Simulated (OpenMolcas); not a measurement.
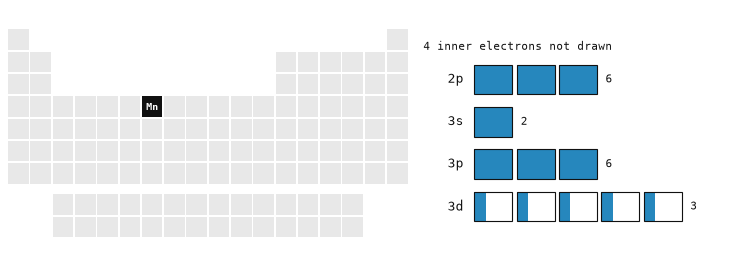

Figure 1. Left, the place of manganese in the periodic table; right, the outer shells of the leading configuration of the lowest level: a box for each of the 2l + 1 orbitals, shaded by the share of the shell that is filled, with the electron count at the right.

# Multiconfigurational calculation: Mn⁴⁺ (part 1 of 2)

- system: Mn⁴⁺, among 8 point charges of −0.8 e at 1.74 Å, cube (Oh), whose field is part of the energies.
- method: state-averaged CASSCF, active space 3 electrons in the shell 3d, basis ANO-RCC-VTZP, DKH2 scalar Hamiltonian, spin-orbit coupling by RASSI with atomic mean-field integrals (OpenMolcas)

**Input**
```
&GATEWAY
Coord
1

Mn 0.0 0.0 0.0
Basis=ANO-RCC-VTZP
Group=XYZ
NoMove
AngMom=0.0 0.0 0.0
AMFI
XField
4 Angstrom 0
1.004589 1.004589 1.004589 -0.800000
1.004589 1.004589 -1.004589 -0.800000
1.004589 -1.004589 1.004589 -0.800000
1.004589 -1.004589 -1.004589 -0.800000
&SEWARD
&RASSCF
FileOrb=start.orb
Symmetry=1
Spin=4
nActEl=3 0 0
Inactive=3 6
Ras2=5 0
CIRoot=10 10 1
SDav=10
CIMx=300
Iter=120 100
PrWF=0.3
OrbListing=Nothing
MaxOrb=0
>>> COPY $Project.JobIph JOB001
&RASSCF
FileOrb=start.orb
Symmetry=1
Spin=2
nActEl=3 0 0
Inactive=3 6
Ras2=5 0
CIRoot=40 40 1
SDav=40
CIMx=300
Iter=120 100
PrWF=0.3
OrbListing=Nothing
MaxOrb=0
>>> COPY $Project.JobIph JOB002
&RASSI
NrOfJobIphs=2 10 40
1 2 3 4 5 6 7 8 9 10
1 2 3 4 5 6 7 8 9 10 11 12 13 14 15 16 17 18 19 20 21 22 23 24 25 26 27
28 29 30 31 32 33 34 35 36 37 38 39 40
IphNames
JOB001
JOB002
EJob
SpinOrbit
DIPRint=1.0
SOCoupling=1000.0
Subsets=2
Property=9
'ANGMOM' 1 'ANGMOM' 2 'ANGMOM' 3 'MLTPL  1' 1 'MLTPL  1' 2 'MLTPL  1' 3
'AMFI' 1 'AMFI' 2 'AMFI' 3
SOProperty=3
'ANGMOM' 1 'ANGMOM' 2 'ANGMOM' 3
```

The file start.orb holds starting orbitals from an earlier step. A driver script formed the levels outside the program, from RASSI's spin-orbit matrix and the active-space energies, averaged over the components of each term or state.

Hardware: 1 thread of Arm Neoverse V1, 24 GiB of memory available, shared host.

Launched with:
```bash
OMP_NUM_THREADS=1 MOLCAS_MEM=1689 MOLCAS_PROJECT=a pymolcas a.inp > a.log  # once for each step of the input, in one work folder
```

**The program's output (extracts)**
```
--- SEWARD ---
Basis set label: MN.ANO-RCC...6S5P3D2F1G.

      Electronic valence basis set:
      ------------------
      Associated Effective Charge  25.000000 au
      Associated Actual Charge     25.000000 au
      Nuclear Model: Point charge

      Shell  nPrim  nBasis  Cartesian Spherical Contaminant
         s      21       6        X
         p      15       5        X
         d      10       3                 X
         f       6       2                 X
         g       4       1                 X
                  Relativistic Douglas-Kroll-Hess integrals:
                    - DKH order of Hamiltonian: 2
                    - DKH order of Properties : 0
                  Atomic mean-field integrals
--- RASSCF ---
Wave function specifications:
      -----------------------------

      Number of closed shell electrons          18
      Number of electrons in active shells       3
      Max number of holes in RAS1 space          0
      Max nr of electrons in RAS3 space          0
      Number of inactive orbitals                9
      Number of active orbitals                  5
      Number of secondary orbitals              45
      Spin quantum number                      1.5
      State symmetry                             1
Orbital specifications:
      -----------------------

      Symmetry species                           1   2
                                                ag  au
      Frozen orbitals                            0   0
      Inactive orbitals                          3   6
      Active orbitals                            5   0
      RAS1 orbitals                              0   0
      RAS2 orbitals                              5   0
      RAS3 orbitals                              0   0
      Secondary orbitals                        22  23
      Deleted orbitals                           0   0
      Number of basis functions                 30  29
      Number of CSFs                            10
      Number of root(s) required                10
      Iter CI   SX   CI       RASSCF       Energy    max ROT     max BLB   max BLB  Level Ln srch  Step   QN
          iter iter root      energy       change     param      element    value   shift minimum  type update
 Nr of preliminary CI iterations:   1
      Total energies have been shifted. Add                -1000.00 au
        1   1    9    0  -160.90764311    0.00E+00  -2.30E-01*   5  11 2 -5.91E-01*  0.00   0.00    SX    NO
        2   1   10    0  -161.29393707   -3.86E-01* -3.11E-02    4  10 2  2.26E-01*  0.00   0.00    SX    NO
        3   1    9    0  -161.31486174   -2.09E-02* -2.28E-02    6  12 2 -6.86E-02*  0.00   0.00    SX    NO
        4   1    9    0  -161.31820632   -3.34E-03*  1.19E-02    5  11 2  3.35E-02*  0.00   0.00    SX    NO
        5   1    9    0  -161.31882570   -6.19E-04* -4.48E-03    5  11 2 -1.44E-02*  0.00   0.68    QN   YES
        6   1    7    0  -161.31899711   -1.71E-04* -2.91E-04    4  10 2 -3.53E-04*  0.00   1.02    QN   YES
        7   1    6    0  -161.31899734   -2.26E-07*  8.54E-05    8  21 1  9.09E-05   0.00   0.75    QN   YES
        8   1    4    0  -161.31899737   -3.31E-08* -3.40E-06    3  11 1 -7.75E-06   0.00   0.99    QN   YES
        9   1    4    0  -161.31899737   -4.02E-11   7.01E-07    4  17 1 -7.76E-07   0.00   0.85    QN   YES
      Convergence after  9 iterations
       10   1    4    0  -161.31899737   -4.32E-12   7.01E-07    6  12 2 -1.56E-07   0.00   0.85    QN   YES
      Natural orbitals and occupation numbers for root  1
      sym 1:   0.952814   0.047186   0.952814   0.047186   1.000000
      Natural orbitals and occupation numbers for root  2
      sym 1:   0.038873   0.961127   1.000000   0.961127   0.038873
      Natural orbitals and occupation numbers for root  3
      sym 1:   1.000000   0.933734   0.933734   0.066266   0.066266
::    RASSCF root number  1 Total energy:  -1161.35140806
::    RASSCF root number  2 Total energy:  -1161.35140806
::    RASSCF root number  3 Total energy:  -1161.35140806
::    RASSCF root number  4 Total energy:  -1161.34466261
::    RASSCF root number  5 Total energy:  -1161.34466261
::    RASSCF root number  6 Total energy:  -1161.34466261
::    RASSCF root number  7 Total energy:  -1161.33624156
::    RASSCF root number  8 Total energy:  -1161.25517338
::    RASSCF root number  9 Total energy:  -1161.25517338
::    RASSCF root number 10 Total energy:  -1161.25517338
--- RASSCF ---
Wave function specifications:
      -----------------------------

      Number of closed shell electrons          18
      Number of electrons in active shells       3
      Max number of holes in RAS1 space          0
      Max nr of electrons in RAS3 space          0
      Number of inactive orbitals                9
      Number of active orbitals                  5
      Number of secondary orbitals              45
      Spin quantum number                      0.5
      State symmetry                             1
Orbital specifications:
      -----------------------

      Symmetry species                           1   2
                                                ag  au
      Frozen orbitals                            0   0
      Inactive orbitals                          3   6
      Active orbitals                            5   0
      RAS1 orbitals                              0   0
      RAS2 orbitals                              5   0
      RAS3 orbitals                              0   0
      Secondary orbitals                        22  23
      Deleted orbitals                           0   0
      Number of basis functions                 30  29
      Number of CSFs                            40
      Number of root(s) required                40
      Iter CI   SX   CI       RASSCF       Energy    max ROT     max BLB   max BLB  Level Ln srch  Step   QN
          iter iter root      energy       change     param      element    value   shift minimum  type update
 Nr of preliminary CI iterations:   1
      Total energies have been shifted. Add                -1000.00 au
        1   1    7    0  -161.18595228    0.00E+00   1.42E-02    6  14 1 -1.18E-02*  0.00   0.00    SX    NO
        2   1    9    0  -161.18667248   -7.20E-04*  4.96E-03    6  10 2 -1.28E-02*  0.00   0.00    SX    NO
        3   1    8    0  -161.18675507   -8.26E-05* -2.62E-03    6  10 2  4.51E-03*  0.00   0.00    SX    NO
        4   1    8    0  -161.18677202   -1.70E-05*  1.22E-03    6  10 2 -2.34E-03*  0.00   0.00    SX    NO
        5   1    7    0  -161.18677581   -3.79E-06*  3.99E-04    6  10 2  1.08E-03*  0.00   0.68    QN   YES
        6   1    4    0  -161.18677690   -1.09E-06* -1.41E-06    3  11 1  2.62E-06   0.00   1.00    QN   YES
        7   1    3    0  -161.18677690   -1.75E-11   3.92E-07    3  11 1  5.29E-07   0.00   0.88    QN   YES
      Convergence after  7 iterations
        8   1    3    0  -161.18677690   -1.36E-12   3.92E-07    6  10 2 -2.57E-08   0.00   0.88    QN   YES
      Natural orbitals and occupation numbers for root  1
      sym 1:   0.326794   1.303890   0.774280   0.253046   0.341991
      Natural orbitals and occupation numbers for root  2
      sym 1:   0.774280   0.287760   1.303890   0.361508   0.272562
      Natural orbitals and occupation numbers for root  3
      sym 1:   0.608926   0.459644   0.900162   0.572394   0.458875
::    RASSCF root number  1 Total energy:  -1161.25734563
::    RASSCF root number  2 Total energy:  -1161.25734563
::    RASSCF root number  3 Total energy:  -1161.25592924
::    RASSCF root number  4 Total energy:  -1161.25592924
::    RASSCF root number  5 Total energy:  -1161.25592924
::    RASSCF root number  6 Total energy:  -1161.25409482
::    RASSCF root number  7 Total energy:  -1161.25409482
::    RASSCF root number  8 Total energy:  -1161.25409482
::    RASSCF root number  9 Total energy:  -1161.25143103
::    RASSCF root number 10 Total energy:  -1161.22728476
::    RASSCF root number 11 Total energy:  -1161.22728476
::    RASSCF root number 12 Total energy:  -1161.22728476
::    RASSCF root number 13 Total energy:  -1161.22486103
::    RASSCF root number 14 Total energy:  -1161.22486103
::    RASSCF root number 15 Total energy:  -1161.22486103
::    RASSCF root number 16 Total energy:  -1161.22400038
::    RASSCF root number 17 Total energy:  -1161.22400038
::    RASSCF root number 18 Total energy:  -1161.22400038
::    RASSCF root number 19 Total energy:  -1161.22305710
::    RASSCF root number 20 Total energy:  -1161.22305710
::    RASSCF root number 21 Total energy:  -1161.21720986
::    RASSCF root number 22 Total energy:  -1161.21720986
::    RASSCF root number 23 Total energy:  -1161.21720986
::    RASSCF root number 24 Total energy:  -1161.21181211
::    RASSCF root number 25 Total energy:  -1161.21181211
::    RASSCF root number 26 Total energy:  -1161.21033254
::    RASSCF root number 27 Total energy:  -1161.21033254
::    RASSCF root number 28 Total energy:  -1161.21033254
::    RASSCF root number 29 Total energy:  -1161.13426092
::    RASSCF root number 30 Total energy:  -1161.13426092
```

(Continued in part 2.) Outcome of the run: converged.

Run time: the OpenMolcas run behind this took 10 s (wall time) on one thread of Arm Neoverse V1. The machine was shared with other jobs, which can slow a run.
